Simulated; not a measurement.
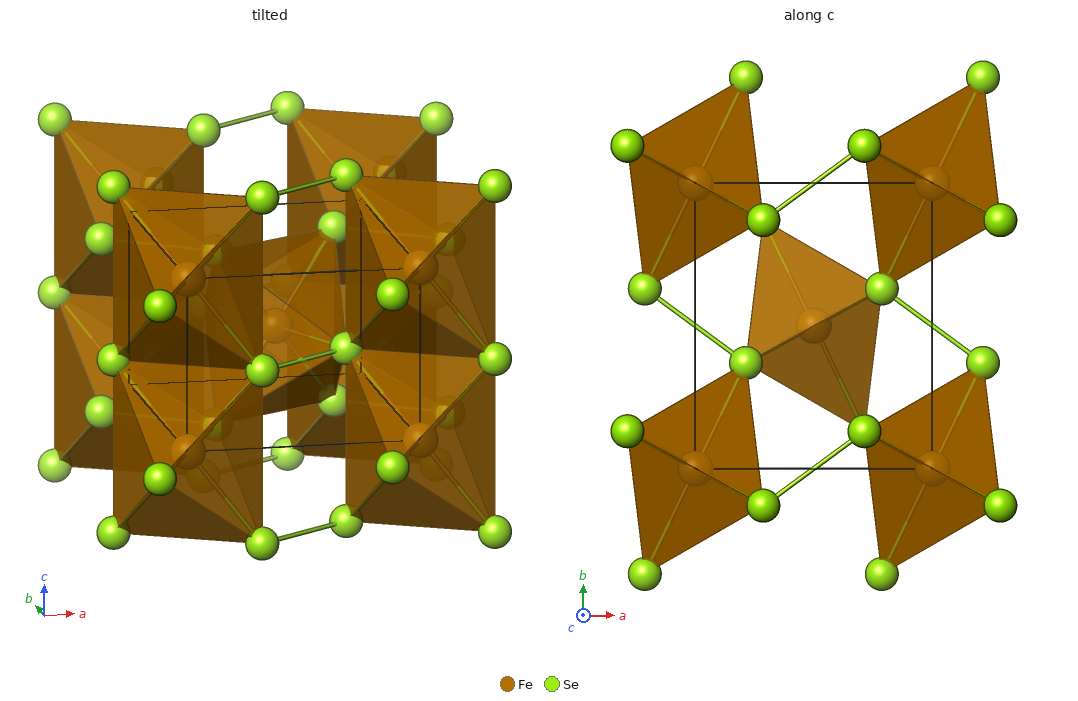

A polyhedral rendering, viewed slightly off an axis and along the c axis. The wireframe shows the conventional unit cell. Some atoms of the next cells are drawn as well.

FeSe2, space group Pnnm (No. 58), a = 4.783 Å, b = 5.759 Å, c = 3.583 Å, α = 90.00°, β = 90.00°, γ = 90.00°. It goes back to a structure listed in the Materials Project. Earlier steps of the study, as a rule a relaxation of our own, may have changed the cell and positions, so they can lie some per cent off the listed ones. It was run through an electronic-structure code as a DFT input.

This one geometry was computed with an electronic-structure code (DFT, plane waves, PAW) at six levels of theory: r2SCAN0, r2SCAN, dielectric-dependent PBE0 (fraction 1/eps_inf of PBE), PBE, HSE06 and LDA. It was relaxed beforehand with r2SCAN.

Which level gives the highest pressure at this volume, and what does that say about its equilibrium volume?

Highest: PBE (1.4 GPa), which points to the largest equilibrium volume. Lowest, with the smallest volume: LDA (-7.9 GPa). Levels within 0.5 GPa of each other can't be told apart.

How does the band gap change with the level of theory?

LDA: a gap of 0.21 eV, indirect; PBE: a gap of 0.35 eV, indirect; dielectric-dependent PBE0 (fraction 1/eps_inf of PBE): a gap of 0.67 eV, indirect; r2SCAN: a gap of 0.79 eV, indirect; HSE06: a gap of 1.69 eV, indirect; r2SCAN0: a gap of 2.58 eV, indirect.

Collect the results in a table.

| level | cutoff (eV) | k-mesh of the run's cell | gap (eV) | pressure (GPa) |
| --- | --- | --- | --- | --- |
| r2SCAN0 | 500 | 4×4×4 | 2.58 | 0.8 |
| r2SCAN | 500 | 6×4×8 | 0.79 | 0.0 |
| dielectric-dependent PBE0 (fraction 1/eps_inf of PBE) | 420 | 4×4×4 | 0.67 | 0.4 |
| PBE | 420 | 6×4×8 | 0.35 | 1.4 |
| HSE06 | 420 | 4×4×4 | 1.69 | -0.5 |
| LDA | 420 | 6×4×8 | 0.21 | -7.9 |

Gaps are taken on the k-mesh or band path of each run.

Time and hardware: 6 timed runs behind this (inputs of 6 atoms) took 7 s to 3.7 min of wall time each (median 83 s), on 4 threads of Arm Neoverse V1. For example: LDA single point, 7 s; PBE band structure, 8.9 s; r2SCAN single point, 16 s; HSE06 single point, 2.5 min; r2SCAN0 single point, 3.7 min. Launch command: `dft run input.yaml --threads 4 --pin off --max-ram 5529MiB --backend cpu --events-out ev --progress --plain --runs-dir out`. The times give a sense of scale, and aren't a controlled comparison. The hosts were shared, and the program was a development build.
